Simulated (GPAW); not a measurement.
# O K-edge XANES of Sr2Ti2O5 (Cmmm), part 2 of 4

How do site, polarisation and core hole shape the O K edge of Sr2Ti2O5 (Cmmm)?

GPAW 26.7.0; X-ray absorption from dipole matrix elements to empty bands, plane-wave PAW LDA+U.

So far. Step 2 (The field without a hole): The mesh shows no gap, so the system is treated as a metal and the core electron is put at the Fermi level (neutral cell). Step 3 (Spectrum without a core hole, O atom 5): Main maxima below 24 eV (height): 1.4 eV (1.55), 3.3 eV (1.56), 5.2 eV (1.90), 8.8 eV (0.87), 12.3 eV (1.61) and 19.5 eV (0.84).

## (4) Spectrum without a core hole, O atom 6

This cheap baseline ignores the attraction of the hole: it shows the absorber's empty states as they are in the ground state. The data set with a hole of occupation 0 only carries the core orbital.

The absorber has 2 Ti at 1.98 Å (bent, 169°, site symmetry 2mm).

Input file xas.py:

```python
import numpy as np
from ase import Atoms
from ase.parallel import parprint, paropen
from gpaw import GPAW, PW, FermiDirac, Mixer, MixerDif, setup_paths
from gpaw.test import gen
setup_paths.insert(0, '.')
gen('O', name='nch1s', xcname='LDA', corehole=(1, 0, 0), write_xml=True)
from gpaw.mpi import world
world.barrier()

atoms = Atoms('Sr2Ti2O5',
    cell=[[3.90773, -3.975337, 0],
     [3.90773, 3.975337, 0],
     [0, 0, 3.940037]],
    scaled_positions=[[0.246496, 0.753504, 0],
     [0.753504, 0.246496, 0],
     [0.249601, 0.249601, 0.5],
     [0.750399, 0.750399, 0.5],
     [0, 0, 0.5],
     [0.274803, 0.274803, 0],
     [0.725197, 0.725197, 0],
     [0.5, 0, 0.5],
     [0, 0.5, 0.5]],
    pbc=True)
atoms.calc = calc = GPAW(legacy_gpaw=True, mode=PW(500, force_complex_dtype=True), xc='LDA', setups={'Ti': ':d,3', 5: 'nch1s'},
    kpts={'size': (6, 6, 9), 'gamma': True}, occupations=FermiDirac(0.1),
    charge=0, mixer=Mixer(0.05, 8, 50), maxiter=150,
    convergence={'density': 0.0001, 'eigenstates': 1e-6}, txt='scf.txt')
energy = atoms.get_potential_energy() + calc.get_reference_energy()
ef = calc.get_fermi_level()
out = dict(energy=energy, fermi=ef, forces=atoms.get_forces().tolist())
parprint(f'all-electron energy {energy:.4f} eV, Fermi level {ef:.4f} eV')
ev = np.array([[calc.get_eigenvalues(k, s) for k in range(len(calc.get_ibz_k_points()))] for s in range(calc.get_number_of_spins())])
out['homo'], out['lumo'], out['counts'] = ev[ev < ef].max(), ev[ev > ef].min(), sorted(set((ev < ef).sum((0, 2)).tolist()))
out['filled'] = (ev[:, 0] < ef).sum(1).tolist()

from ase.units import Ha
from gpaw.xas import dipole_matrix_elements
nb = int(calc.get_number_of_electrons() / 2) + 86
top, nb = nb, nb + 8 + nb // 12
nscf = calc.fixed_density(kpts={'size': (4, 4, 5), 'gamma': True}, nbands=nb,
    convergence={'bands': top, 'eigenstates': 5e-3}, maxiter=60, txt='nscf.txt')
cell = atoms.cell.array
ops = [cell.T @ U.T @ np.linalg.inv(cell.T) for U in nscf.wfs.kd.symmetry.op_scc]
E = np.arange(-25, 34, 0.1)
fwhm = np.interp(E, [4, 25], [0.9, 3.5])
Y, X, zero, highest = 0, 0, 1e9, 1e9
for spin in range(nscf.get_number_of_spins()):
    wfs = nscf.wfs
    mine = wfs.bd.get_slice()  # this rank's bands
    A = dipole_matrix_elements(wfs.setups[5])
    eps = np.zeros((wfs.kd.nibzkpts, nb))
    d = np.zeros((3, A.shape[1], wfs.kd.nibzkpts, nb), complex)
    for kpt in wfs.kpt_u:
        if kpt.s == spin and 5 in kpt.P_ani:
            eps[kpt.k, mine] = kpt.eps_n * Ha
            d[:, :, kpt.k, mine] = (kpt.weight * wfs.nspins / 2) ** 0.5 * np.inner(A, kpt.P_ani[5])
    world.sum(eps)
    world.sum(d)
    T = np.einsum('amkn,bmkn->abkn', d, d.conj()).real
    T = sum(np.einsum('ai,ijkn,bj->abkn', R, T, R) for R in ops) / len(ops)
    empty = eps > ef
    zero, highest = min(zero, eps[empty].min()), min(highest, eps[:, top - 1].min())
    lines = [(eps, T, empty)] if spin == 0 else lines + [(eps, T, empty)]
for eps, T, empty in lines:
    f = np.einsum('aakn->akn', T).reshape(3, -1)
    x = eps.ravel() - zero
    w = np.interp(x, E, fwhm) / 2.35482
    g = np.exp(-0.5 * ((E[:, None] - x) / w) ** 2) / (w * (2 * np.pi) ** 0.5)
    Y = Y + (f * empty.ravel()) @ g.T
    X = X + (f * ~empty.ravel()) @ g.T
out.update(E=E.round(2).tolist(), xas=Y.tolist(), xes=X.tolist(), zero=zero, valid=highest - zero, nk=len(eps), nb=nb)
for i in range(0, len(E), 10):
    parprint(f'{E[i]:7.2f}', *(f'{v:10.3e}' for v in Y[:, i]))
import json
with paropen('out.json', 'w') as f:
    json.dump(out, f)
```

The run is started by

```sh
> OMP_NUM_THREADS=1 mpirun -n 4 gpaw python xas.py
```

Numbers of over 12 decimals in the logs are rounded to 6 here.

The log of the run:

```text
Input parameters:
  convergence: {density: 0.0001,
                eigenstates: 1e-06}
  kpts: {gamma: True,
         size: (6, 6, 9)}
  maxiter: 150
  mixer: {backend: pulay,
          beta: 0.05,
          method: separate,
          nmaxold: 8,
          weight: 50}
  mode: {ecut: 500.0,
         force_complex_dtype: True,
         name: pw}
  occupations: {fixmagmom: False,
                name: fermi-dirac,
[...]
*p    :     0.662075
*d    :     0.000000
--------------------------------

Diagonalizing with gridspacing h=0.050

state   all-electron     PAW
-------------------------------
2s:      -0.872866    -0.873954
2p:      -0.337925    -0.341740
*d:                    0.050276
*f:                    0.077289
-------------------------------
all-electron energy -229349.9531 eV, Fermi level 8.2591 eV
[...]
32.00  7.319e-05  9.190e-05  6.966e-05
  33.00  6.648e-05  9.200e-05  8.241e-05
[key lines of the parts left out:]
Converged after 23 iterations.
Dipole moment: (-0.000000, -0.000000, -0.000000) |e|*Ang
Free energy:    -69.094634
Fermi level: 8.25914
```

The job ended after 1.9 min (4 MPI ranks of Intel Xeon Platinum 8488C (Sapphire Rapids), shared host; peak memory 0.38 GiB).

The O K spectrum, O atom 6, no core hole (energy from the lowest empty level; intensity scaled to a mean of 1 over the first 20 eV; polarised curves are means over the symmetry-equivalent atoms):

```tsv
E (eV)	isotropic	ε ∥ x	ε ∥ y	ε ∥ z
-2.0	0.00	0.00	0.00	0.00
-0.5	0.05	0.07	0.02	0.05
1.0	1.26	2.20	1.28	0.32
2.5	0.57	0.88	0.44	0.40
4.0	1.49	1.63	1.00	1.86
5.5	2.00	1.66	1.65	2.70
7.0	0.93	1.18	1.43	0.20
8.5	0.56	0.50	0.74	0.43
10.0	0.93	0.72	0.91	1.15
11.5	1.16	0.80	0.90	1.77
13.0	1.08	0.95	0.78	1.50
14.5	0.63	0.46	0.50	0.92
16.0	0.64	0.39	0.77	0.77
17.5	0.82	0.66	1.06	0.76
19.0	0.80	0.94	0.87	0.59
20.5	0.64	0.88	0.67	0.37
22.0	0.51	0.69	0.55	0.30
23.5	0.48	0.66	0.49	0.30
25.0	0.51	0.71	0.47	0.33
26.5	0.58	0.78	0.53	0.43
28.0	0.65	0.79	0.59	0.58
29.5	0.71	0.78	0.71	0.64
31.0	0.79	0.81	0.90	0.67
```

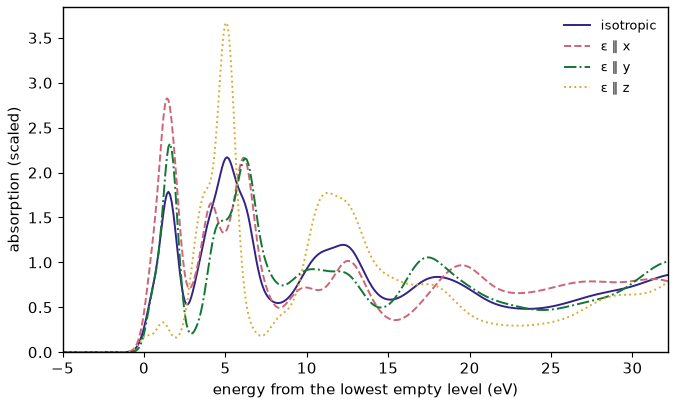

The O K edge, O atom 6, no core hole: main maxima at 1.5, 5.1 and 12.2 eV.

Main maxima below 24 eV (height): 1.5 eV (1.79), 5.1 eV (2.17), 12.2 eV (1.20) and 18.0 eV (0.84). 

The same matrix elements for filled bands give the O K emission of O atom 6 (ground-state approximation; energy from the lowest empty level, largest value 1):

```tsv
E (eV)	emission
-24.0	0.00
-22.5	0.00
-21.0	0.00
-19.5	0.00
-18.0	0.00
-16.5	0.00
-15.0	0.00
-13.5	0.00
-12.0	0.00
-10.5	0.00
-9.0	0.00
-7.5	0.12
-6.0	0.84
-4.5	0.81
-3.0	0.19
-1.5	0.00
0.0	0.01
1.5	0.00
3.0	0.00
```

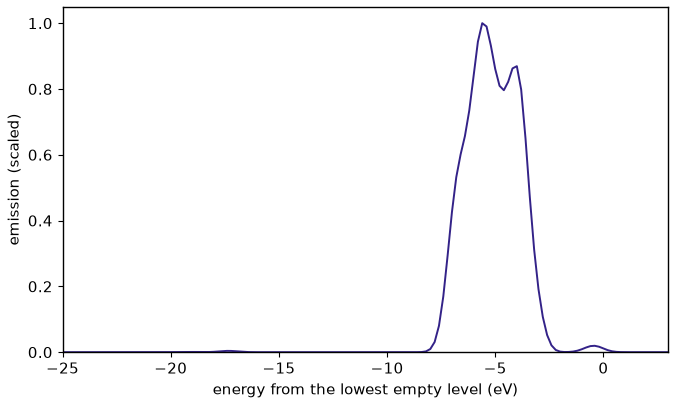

X-ray emission from the filled bands.

Emission maxima: -5.6 eV (1.00) and -4.0 eV (0.87).

## (5) Supercell without a hole, the energy reference

The photon energy needs a difference of total energies, so the cell and mesh of the coming hole run are first run without a hole.

Input file scf.py:

```python
import numpy as np
from ase import Atoms
from ase.parallel import parprint, paropen
from gpaw import GPAW, PW, FermiDirac, Mixer, MixerDif, setup_paths
from gpaw.test import gen
setup_paths.insert(0, '.')
gen('O', name='nch1s', xcname='LDA', corehole=(1, 0, 0), write_xml=True)
from gpaw.mpi import world
world.barrier()

atoms = Atoms('Sr4Ti4O10',
    cell=[[3.90773, -3.975337, 3.940037],
     [3.90773, 3.975337, 3.940037],
     [-3.90773, 3.975337, 3.940037]],
    scaled_positions=[[0.746496, 0.753504, 0.5],
     [0.246496, 0.753504, 0],
     [0.253504, 0.246496, 0.5],
     [0.753504, 0.246496, 0],
     [0.25, 0.249601, 0.000399],
     [0.75, 0.249601, 0.500399],
     [0.25, 0.750399, 0.499601],
     [0.75, 0.750399, 0.999601],
     [0.25, 0, 0.25],
     [0.75, 0, 0.75],
     [0, 0.274803, 0.725197],
     [0.5, 0.274803, 0.225197],
     [0, 0.725197, 0.274803],
     [0.5, 0.725197, 0.774803],
     [0.5, 0, 0],
     [0, 0, 0.5],
     [0, 0.5, 0],
     [0.5, 0.5, 0.5]],
    pbc=True)
atoms.calc = calc = GPAW(legacy_gpaw=True, mode=PW(500, force_complex_dtype=True), xc='LDA', setups={'Ti': ':d,3', 8: 'nch1s'},
    kpts={'size': (3, 3, 3), 'gamma': True}, occupations=FermiDirac(0.1),
    charge=0, mixer=Mixer(0.05, 8, 50), maxiter=150,
    convergence={'density': 0.0001, 'eigenstates': 1e-6}, txt='scf.txt')
energy = atoms.get_potential_energy() + calc.get_reference_energy()
ef = calc.get_fermi_level()
out = dict(energy=energy, fermi=ef, forces=atoms.get_forces().tolist())
parprint(f'all-electron energy {energy:.4f} eV, Fermi level {ef:.4f} eV')
ev = np.array([[calc.get_eigenvalues(k, s) for k in range(len(calc.get_ibz_k_points()))] for s in range(calc.get_number_of_spins())])
out['homo'], out['lumo'], out['counts'] = ev[ev < ef].max(), ev[ev > ef].min(), sorted(set((ev < ef).sum((0, 2)).tolist()))
out['filled'] = (ev[:, 0] < ef).sum(1).tolist()
import json
with paropen('out.json', 'w') as f:
    json.dump(out, f)
```

The run is started by

```sh
> OMP_NUM_THREADS=1 mpirun -n 4 gpaw python scf.py
```

The log of the run:

```text
Input parameters:
  convergence: {density: 0.0001,
                eigenstates: 1e-06}
  kpts: {gamma: True,
         size: (3, 3, 3)}
  maxiter: 150
  mixer: {backend: pulay,
          beta: 0.05,
          method: separate,
          nmaxold: 8,
          weight: 50}
  mode: {ecut: 500.0,
         force_complex_dtype: True,
         name: pw}
  occupations: {fixmagmom: False,
                name: fermi-dirac,
[...]
2s(2) :    -0.872866     1.079797
*s    :     0.127134
2p(4) :    -0.337925     0.876472
*p    :     0.662075
*d    :     0.000000
--------------------------------

Diagonalizing with gridspacing h=0.050

state   all-electron     PAW
-------------------------------
2s:      -0.872866    -0.873954
2p:      -0.337925    -0.341740
*d:                    0.050276
*f:                    0.077289
-------------------------------
all-electron energy -458699.8996 eV, Fermi level 8.2541 eV
[key lines of the parts left out:]
Converged after 23 iterations.
Dipole moment: (0.000000, -0.000000, -0.000000) |e|*Ang
Free energy:   -138.178121
Fermi level: 8.25411
```

Elapsed: 67 s, on 4 MPI ranks; peak memory 0.36 GiB; 4.4 min of CPU time.

Reference energy: -458699.900 eV with the cores included.

(Part 2 of 4 ends here.)

[Banner, clock and machine lines of the logs are left out without a mark of their own.]

[Logs are printed without paths, hosts, clocks, repeated set-up lines and the standing remarks that a program may print on its own settings, such as how far it seeks lower states.]

[Hosts, paths, dates, database ids (printed as entryN), source tags and the programs' standing remarks are cut or masked in the printed files.]

[Lists of maxima count a maximum above −3 eV only where it reaches 4 % of the highest in the window and stands out from its surroundings by 2 % of it (1.5 % where it reaches 55 %); shoulders and weaker maxima are passed over, and of the rest the first, up to two pre-edge ones and the few strongest are named.]
